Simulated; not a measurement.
Molecular dynamics, with input and output: CH₄F₂OSi (part 1 of 2)

The run: molecular dynamics of CH₄F₂OSi, SMILES FC(F)O[SiH3]. Method and program: RKS BLYP/def2-SVP.

The geometry comes from this level: PBE0-D4/def2-TZVP. Figures and captions count atoms from 1; the log counts them from 0 in places.

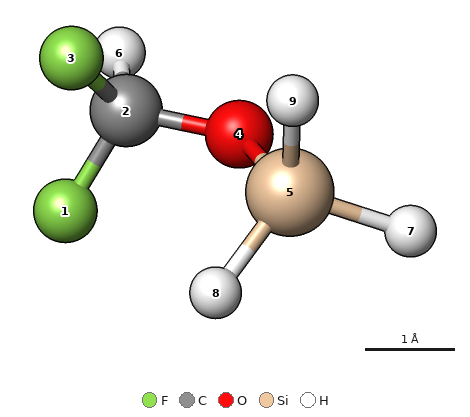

**Figure 1.** The starting structure (ball-and-stick view, seen at a tilt; atoms are numbered from 1 in the order of the input).

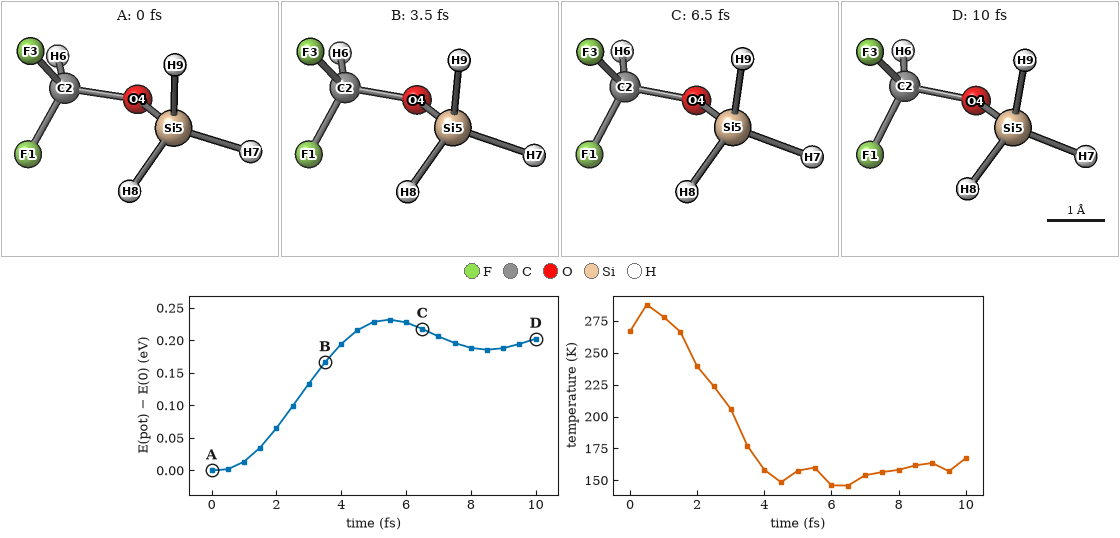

**Figure 2.** Frames of the molecular dynamics (ball-and-stick, seen at a tilt) above the curves, on which the letters mark them. The trajectory kept here has 21 frames over 10 fs. The temperature starts at 267 K, ranges from 146 to 288 K and averages 157 K over the second half. The potential energy ends 0.202 eV above its first value. After an unweighted best fit of the last frame on the first, the root-mean-square displacement is 0.09 Å.

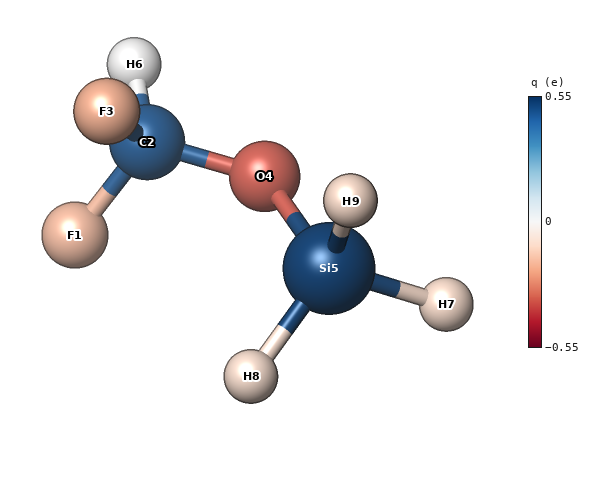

**Figure 3.** Mulliken charges, as the colour of each atom (ball-and-stick view, seen at a tilt; atoms are numbered from 1 in the order of the input). By element: F −0.19 to −0.18, C +0.49, O −0.35, Si +0.53 and H −0.10 to 0.00 e.

The input and output of the run follow.

### Input file
```yaml
crystal:
  periodic: [false, false, false]
  atoms:
    - {symbol: F, position_ang: [1.740412, -0.658367, -0.897628]}
    - {symbol: C, position_ang: [1.302109, -0.267147, 0.321841]}
    - {symbol: F, position_ang: [1.465756, 1.081145, 0.365214]}
    - {symbol: O, position_ang: [0.016039, -0.602224, 0.500500]}
    - {symbol: Si, position_ang: [-1.305595, 0.142513, -0.210648]}
    - {symbol: H, position_ang: [1.935469, -0.723153, 1.085701]}
    - {symbol: H, position_ang: [-2.409973, -0.818201, -0.005011]}
    - {symbol: H, position_ang: [-1.061130, 0.376377, -1.652717]}
    - {symbol: H, position_ang: [-1.594586, 1.422755, 0.475646]}
basis:
  gaussian: {orbitals: def2-SVP}
hamiltonian: {xc: {name: BLYP}}
md: {timestep: 0.5 fs, n_steps: 20, ensemble: nvt_langevin, temperature: 300, initial_velocities: maxwell_boltzmann, friction: 0.01, seed: 328}
```

Launch command:
```bash
dft run in.yaml --threads 4 --pin off --events-out ev --progress --plain --max-ram 10444MiB
```

### The program's output
```
Functional definition: BLYP
  name "BLYP"
  cite "Becke, Phys. Rev. A 38, 3098 (1988) doi:10.1103/PhysRevA.38.3098"
  cite "Lee, Yang & Parr, Phys. Rev. B 37, 785 (1988) doi:10.1103/PhysRevB.37.785"
  parameter beta = 0.0042
  parameter a = 0.04918
  parameter b = 0.132
  parameter c = 0.2533
  parameter d = 0.349
  exchange = b88_x(beta = beta)
  correlation = lyp_c(a = a, b = b, c = c, d = d)
1025 factors; their error is unknown
mean field evaluation 1: about -16445.9581 eV, gradient 5.4e1 eV
mean field evaluation 2: about -16433.7753 eV, gradient 9.9e1 eV
mean field evaluation 4: about -16450.7199 eV, gradient 6.8e0 eV
mean field evaluation 8: about -16450.7182 eV, gradient 1.4e-1 eV
mean field evaluation 16: about -16450.7182 eV, gradient 1.8e-5 eV
mean field -16450.71822585 eV, -604.5527441027 hartree, gradient 1.8e-5 eV, S^2 0.000000; 0 other end points of the search recorded, 0 dependent functions left out
the calculation of the forces begins
reference -16450.71851684 eV, -604.5527547963 hartree; 25, 25 occupied and 69, 69 virtual orbitals, 1025 factors
md step     0: t =     0.00 fs  T =   266.7 K  F+E_penalty+E_count = -16450.71822585 eV  E_kin = 0.310224 eV  (26 SCF iters)
these checks for a lower state are left out or cut short: starts, cluster_reference, orbital_swaps, neighbouring_geometries, increment
1025 factors; their error is unknown
mean field -16450.71637014 eV, -604.5526759064 hartree, gradient 8.6e-6 eV, S^2 0.000000; 0 other end points of the search recorded, 0 dependent functions left out
[... from here on the field's lines of each further geometry are left out, up to the last ...]
md step     1: t =     0.50 fs  T =   287.8 K  F+E_penalty+E_count = -16450.71637014 eV  E_kin = 0.334789 eV  (29 SCF iters)
md step     2: t =     1.00 fs  T =   278.1 K  F+E_penalty+E_count = -16450.70473967 eV  E_kin = 0.323570 eV  (29 SCF iters)
md step     3: t =     1.50 fs  T =   266.5 K  F+E_penalty+E_count = -16450.68294505 eV  E_kin = 0.310004 eV  (30 SCF iters)
md step     4: t =     2.00 fs  T =   239.4 K  F+E_penalty+E_count = -16450.65324168 eV  E_kin = 0.278449 eV  (30 SCF iters)
md step     5: t =     2.50 fs  T =   223.6 K  F+E_penalty+E_count = -16450.61933817 eV  E_kin = 0.260113 eV  (30 SCF iters)
md step     6: t =     3.00 fs  T =   206.1 K  F+E_penalty+E_count = -16450.58484221 eV  E_kin = 0.239736 eV  (30 SCF iters)
md step     7: t =     3.50 fs  T =   176.9 K  F+E_penalty+E_count = -16450.55193711 eV  E_kin = 0.205773 eV  (30 SCF iters)
md step     8: t =     4.00 fs  T =   158.3 K  F+E_penalty+E_count = -16450.52369253 eV  E_kin = 0.184161 eV  (30 SCF iters)
md step     9: t =     4.50 fs  T =   148.4 K  F+E_penalty+E_count = -16450.50246946 eV  E_kin = 0.172678 eV  (30 SCF iters)
md step    10: t =     5.00 fs  T =   157.5 K  F+E_penalty+E_count = -16450.48963865 eV  E_kin = 0.183282 eV  (30 SCF iters)
md step    11: t =     5.50 fs  T =   160.0 K  F+E_penalty+E_count = -16450.48625945 eV  E_kin = 0.186081 eV  (30 SCF iters)
md step    12: t =     6.00 fs  T =   146.0 K  F+E_penalty+E_count = -16450.49046623 eV  E_kin = 0.169861 eV  (30 SCF iters)
md step    13: t =     6.50 fs  T =   145.9 K  F+E_penalty+E_count = -16450.50038820 eV  E_kin = 0.169715 eV  (30 SCF iters)
md step    14: t =     7.00 fs  T =   153.9 K  F+E_penalty+E_count = -16450.51207444 eV  E_kin = 0.179054 eV  (30 SCF iters)
md step    15: t =     7.50 fs  T =   156.4 K  F+E_penalty+E_count = -16450.52215763 eV  E_kin = 0.181947 eV  (30 SCF iters)
md step    16: t =     8.00 fs  T =   158.2 K  F+E_penalty+E_count = -16450.52966324 eV  E_kin = 0.183983 eV  (30 SCF iters)
md step    17: t =     8.50 fs  T =   161.7 K  F+E_penalty+E_count = -16450.53256917 eV  E_kin = 0.188076 eV  (27 SCF iters)
md step    18: t =     9.00 fs  T =   163.6 K  F+E_penalty+E_count = -16450.53015098 eV  E_kin = 0.190280 eV  (30 SCF iters)
md step    19: t =     9.50 fs  T =   157.1 K  F+E_penalty+E_count = -16450.52373198 eV  E_kin = 0.182747 eV  (30 SCF iters)
the calculation of the forces begins
reference -16450.51606398 eV, -604.5453147910 hartree; 25, 25 occupied and 69, 69 virtual orbitals, 1025 factors
1025 factors; their error is unknown
mean field evaluation 192: about -16450.5158 eV, gradient 1.8e-5 eV
mean field -16450.51577550 eV, -604.5453041894 hartree, gradient 8.9e-6 eV, S^2 0.000000; 1 other end points of the search recorded, 0 dependent functions left out
the calculation of the forces begins
reference -16450.51606398 eV, -604.5453147910 hartree; 25, 25 occupied and 69, 69 virtual orbitals, 1025 factors
md step    20: t =    10.00 fs  T =   167.3 K  F+E_penalty+E_count = -16450.51577550 eV  E_kin = 0.194607 eV  (27 SCF iters)
Total energy: -16450.51606398 eV, -604.5453147910 hartree
Atom 0 at     1.701358    -0.694306    -0.886208 Å, force     1.098264    -0.487313     0.104287 eV/Å
Atom 1 at     1.319450    -0.278914     0.364163 Å, force    -1.145626     0.855980    -1.658670 eV/Å
Atom 2 at     1.470346     1.086107     0.328213 Å, force     0.480582     0.556361     0.400959 eV/Å
Atom 3 at     0.018633    -0.570420     0.469514 Å, force     0.561741    -1.383147     1.650242 eV/Å
Atom 4 at    -1.290817     0.141581    -0.204145 Å, force    -1.244914     0.831840    -0.812760 eV/Å
Atom 5 at     1.854891    -0.697713     1.205185 Å, force     1.002924    -0.504323     0.393760 eV/Å
Atom 6 at    -2.317049    -0.885301    -0.065424 Å, force    -0.592161    -0.409260    -0.033206 eV/Å
Atom 7 at    -1.055185     0.440320    -1.653932 Å, force    -0.063372     0.197627     0.057952 eV/Å
Atom 8 at    -1.670682     1.308533     0.631744 Å, force    -0.097438     0.342234    -0.102564 eV/Å
Dipole moment:    -0.083019    -0.048460     0.167932 e Å
```

### Trajectory as extended XYZ (Å, eV, eV/Å), 21 frames, from step=0 to step=20
```
9
Properties=species:S:1:pos:R:3:forces:R:3 step=0 time_fs=0.0 energy=-16450.71823 temperature=266.7
F     1.7404   -0.6584   -0.8976    0.3387  -0.3633  -0.8564
C     1.3021   -0.2671    0.3218    0.2901  -0.1184   0.0612
F     1.4658    1.0811    0.3652    0.0954   0.9992   0.1138
O     0.0160   -0.6022    0.5005   -0.0786  -0.7065   0.6239
Si   -1.3056    0.1425   -0.2106   -0.6944   0.3390  -0.3000
H     1.9355   -0.7232    1.0857    0.3689  -0.3105   0.5186
H    -2.4100   -0.8182   -0.0050   -0.2227  -0.1426   0.0126
H    -1.0611    0.3764   -1.6527    0.0141   0.0556  -0.2847
H    -1.5946    1.4228    0.4756   -0.1115   0.2475   0.1109
9
Properties=species:S:1:pos:R:3:forces:R:3 step=1 time_fs=0.5 energy=-16450.71637 temperature=287.8
F     1.7383   -0.6594   -0.8966    0.3690  -0.3731  -0.8126
C     1.3011   -0.2661    0.3235    0.4445  -0.2517   0.1677
F     1.4657    1.0800    0.3636    0.1158   1.0600   0.1298
O     0.0154   -0.5991    0.4978   -0.0330  -0.7810   0.7065
Si   -1.3030    0.1424   -0.2100   -1.0638   0.2467  -0.3333
H     1.9334   -0.7251    1.0966    0.2513  -0.2124   0.3276
H    -2.4156   -0.8383   -0.0060    0.0170   0.0870  -0.0377
H    -1.0594    0.3788   -1.6567   -0.0041   0.0590  -0.1949
H    -1.5992    1.4201    0.4896   -0.0968   0.1654   0.0469
9
Properties=species:S:1:pos:R:3:forces:R:3 step=2 time_fs=1.0 energy=-16450.70474 temperature=278.1
F     1.7362   -0.6607   -0.8956    0.3992  -0.3804  -0.7626
C     1.3000   -0.2653    0.3253    0.6138  -0.3947   0.2861
F     1.4656    1.0789    0.3621    0.1375   1.1165   0.1463
O     0.0149   -0.5962    0.4950    0.0064  -0.8523   0.7898
Si   -1.3005    0.1424   -0.2093   -1.4120   0.1770  -0.3724
H     1.9319   -0.7277    1.1085    0.1197  -0.1018   0.1157
H    -2.4209   -0.8592   -0.0065    0.2385   0.3081  -0.0848
H    -1.0570    0.3817   -1.6612   -0.0259   0.0589  -0.0931
H    -1.6043    1.4188    0.5036   -0.0773   0.0685  -0.0250
9
Properties=species:S:1:pos:R:3:forces:R:3 step=3 time_fs=1.5 energy=-16450.68295 temperature=266.5
F     1.7341   -0.6619   -0.8947    0.4280  -0.3892  -0.7121
C     1.2989   -0.2647    0.3270    0.7785  -0.5168   0.3969
F     1.4655    1.0779    0.3605    0.1569   1.1601   0.1635
O     0.0144   -0.5935    0.4921    0.0405  -0.9216   0.8691
Si   -1.2982    0.1426   -0.2087   -1.7371   0.1290  -0.4109
H     1.9304   -0.7305    1.1204   -0.0031   0.0030  -0.0890
H    -2.4265   -0.8795   -0.0062    0.4384   0.5122  -0.1293
H    -1.0548    0.3863   -1.6659   -0.0478   0.0542   0.0104
H    -1.6098    1.4179    0.5177   -0.0543  -0.0310  -0.0986
9
Properties=species:S:1:pos:R:3:forces:R:3 step=4 time_fs=2.0 energy=-16450.65324 temperature=239.4
F     1.7321   -0.6630   -0.8939    0.4557  -0.3986  -0.6618
C     1.2979   -0.2642    0.3288    0.9207  -0.6149   0.4825
F     1.4656    1.0771    0.3589    0.1746   1.1911   0.1823
O     0.0139   -0.5908    0.4895    0.0764  -0.9891   0.9461
Si   -1.2960    0.1428   -0.2079   -2.0282   0.1096  -0.4511
H     1.9289   -0.7330    1.1317   -0.1072   0.0956  -0.2702
H    -2.4317   -0.8982   -0.0061    0.6069   0.6870  -0.1675
H    -1.0526    0.3914   -1.6705   -0.0695   0.0478   0.1141
H    -1.6156    1.4168    0.5325   -0.0294  -0.1286  -0.1744
9
Properties=species:S:1:pos:R:3:forces:R:3 step=5 time_fs=2.5 energy=-16450.61934 temperature=223.6
F     1.7303   -0.6640   -0.8932    0.4832  -0.4061  -0.6052
C     1.2974   -0.2640    0.3308    1.0123  -0.6828   0.5226
F     1.4658    1.0767    0.3572    0.1949   1.2050   0.2038
O     0.0135   -0.5881    0.4870    0.1245  -1.0549   1.0237
Si   -1.2938    0.1429   -0.2073   -2.2800   0.1090  -0.4962
H     1.9265   -0.7357    1.1419   -0.1782   0.1711  -0.4148
H    -2.4355   -0.9151   -0.0071    0.7393   0.8302  -0.1965
H    -1.0496    0.3953   -1.6751   -0.0911   0.0455   0.2128
H    -1.6212    1.4151    0.5475   -0.0050  -0.2169  -0.2501
```

The run behind this (9 atoms in its input) took 35 s (wall time) on 4 threads of Intel Xeon at 2.5 GHz. The host was shared, so the time is rough. The program was a development build.
